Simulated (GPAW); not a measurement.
# The La L₃ absorption edge of Ba₂LaTaO₆ with and without a core hole

Ba₂LaTaO₆ (space group R3̄, No. 148), a = 6.200 Å and c = 14.950 Å. The absorbing La atom has six O at 2.40 Å as nearest neighbours. The La L₃ edge was computed with LDA in GPAW, from dipole transitions into the empty bands. Each line is drawn as a Gaussian of 3.41 eV full width that widens to 3.5 eV at 25 eV.

Both curves are for the same site and scaled to the same mean over the first 20 eV, so a change of the whole doesn't show. Each counts energy from its own lowest empty level, which the hole pulls down as well. On this axis features above it can thus move up, and out of the first few eV.

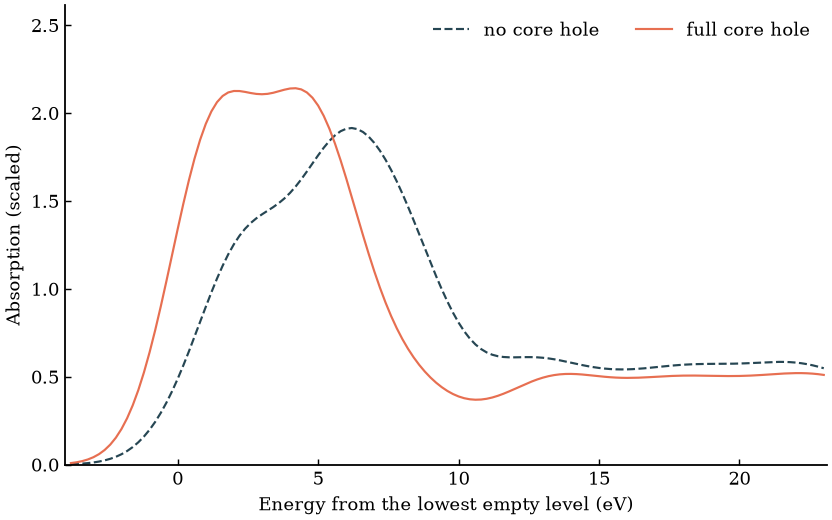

With the hole, the first 6 eV of the scaled curve hold 47 % more weight than without it. Point by point the curves differ by up to 49 % of the greatest height. One expects this: the hole pulls the empty states of its own atom down. A strong maximum moves from 6.2 to 4.1 eV. Only the L₃ part is shown: the L₂ edge isn't added. The holes repeat every 6.1 Å, close enough that they may still act on each other. The run says nothing on whether this crystal structure is the stable one.

Run times and hardware (GPAW, LDA, Ba2LaTaO6, 10 atoms, cutoff 500 eV), all on 4 MPI ranks of AMD EPYC 9R14 (Zen 4), shared host:

| run | k-mesh | spectrum's k-mesh | empty bands | core hole | wall time |
| --- | --- | --- | --- | --- | --- |
| SCF | 5×5×5 | – | – | – | 53 s |
| core-level spectrum | 5×5×5 | 4×4×4 | 112 | – | 95 s |
| core-level spectrum | 4×4×4 | 4×4×4 | 112 | FCH | 82 s |
